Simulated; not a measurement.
Consider EuGa2, space group Imma.

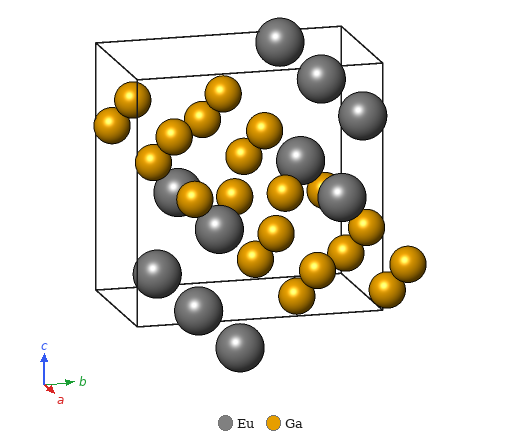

The structure (europium grey, gallium orange). 2×1×1 conventional cells are drawn. Some periodic images of atoms are drawn too.

```cif
data_structure
_symmetry_space_group_name_H-M 'P 1'
_symmetry_Int_Tables_number 1
_cell_length_a 5.8752
_cell_length_b 5.8752
_cell_length_c 5.8752
_cell_angle_alpha 133.420
_cell_angle_beta 99.073
_cell_angle_gamma 98.914
_cell_volume 135.30
loop_
_atom_site_label
_atom_site_type_symbol
_atom_site_fract_x
_atom_site_fract_y
_atom_site_fract_z
_atom_site_occupancy
Eu1 Eu 0.29762 0.04762 0.25000 1
Eu2 Eu 0.70238 0.95238 0.75000 1
Ga3 Ga 0.09523 0.66088 0.43435 1
Ga4 Ga 0.72653 0.66088 0.06565 1
Ga5 Ga 0.90477 0.33912 0.56565 1
Ga6 Ga 0.27347 0.33912 0.93435 1
```

Computed with an electronic-structure code: PBEsol with U = 6 eV on Eu f; plane-wave spin-polarised DFT, collinear, default PAW files, self-consistent single point. Run with cutoff 420 eV, 12×12×12 k-mesh, Fermi-Dirac occupations, smearing width 0.05 eV, initial order ferro ++, supercell matrix ([1, 0, 0], [0, 1, 0], [0, 0, 1]), start orbitals atoms, PAW set soft 2, starting moments 7 7 0 0 0 0 μB. The run is spin-polarised. Functional: PBEsol with U = 6 eV on Eu f. The cell is a database entry; whether it is the phase that this substance takes at low temperature was not checked, so the results belong to this structure alone. The 4f shell is half filled, so it carries no orbital moment to first order.

Q: What does the calculation give for the site moment?

By Hund's rule a half-filled 4f shell holds seven parallel spins, so Eu carries about 7 μB. The site moments add up to 13.76 μB, near the cell's 14.16 μB; the rest lies between the atoms. Symmetry leaves 2 kinds of site among the 6 atoms, and equivalent atoms carry values of equal size. Of the site moment by atom, the largest in size is 6.92 μB, on Eu1.

Site moment by atom:

| atom | site moment (μB) |
| --- | --- |
| Eu1 | 6.92 |
| Eu2 | 6.92 |
| Ga3 | -0.02 |
| Ga4 | -0.02 |
| Ga5 | -0.02 |
| Ga6 | -0.02 |

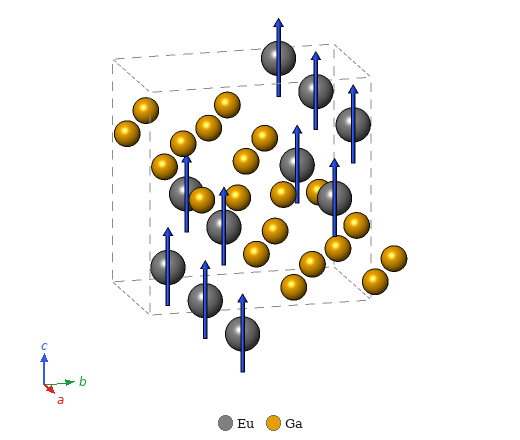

Site moment as arrows, the longest 6.92 μB. Up and down stand for the sign. Arrows give size and sign along the axis of quantisation, drawn up and down the page. 2×1×1 conventional cells are drawn.

Measured cost: 4.5 min on 4 threads of Intel Xeon Platinum 8259CL at 2.50GHz (Skylake/Cascade Lake), shared host (SCF, PBEsol+U, spin-polarised, EuGa2, 6 atoms, k-mesh 12×12×12, cutoff 420 eV).

[Logs and program files are shortened in this print: banners, set-up blocks, solver, clock and traceback lines can be left out without a mark of their own.]

[Logs are printed without paths, hosts, clocks, repeated set-up lines and the standing remarks that a program may print on its own settings, such as how far it seeks lower states.]

[Hosts, paths, dates, database ids (printed as entryN), source tags and the programs' standing remarks are cut or masked in the printed files.]

[Where a cell is said to come from a database of computed structures, the database is the Materials Project.]
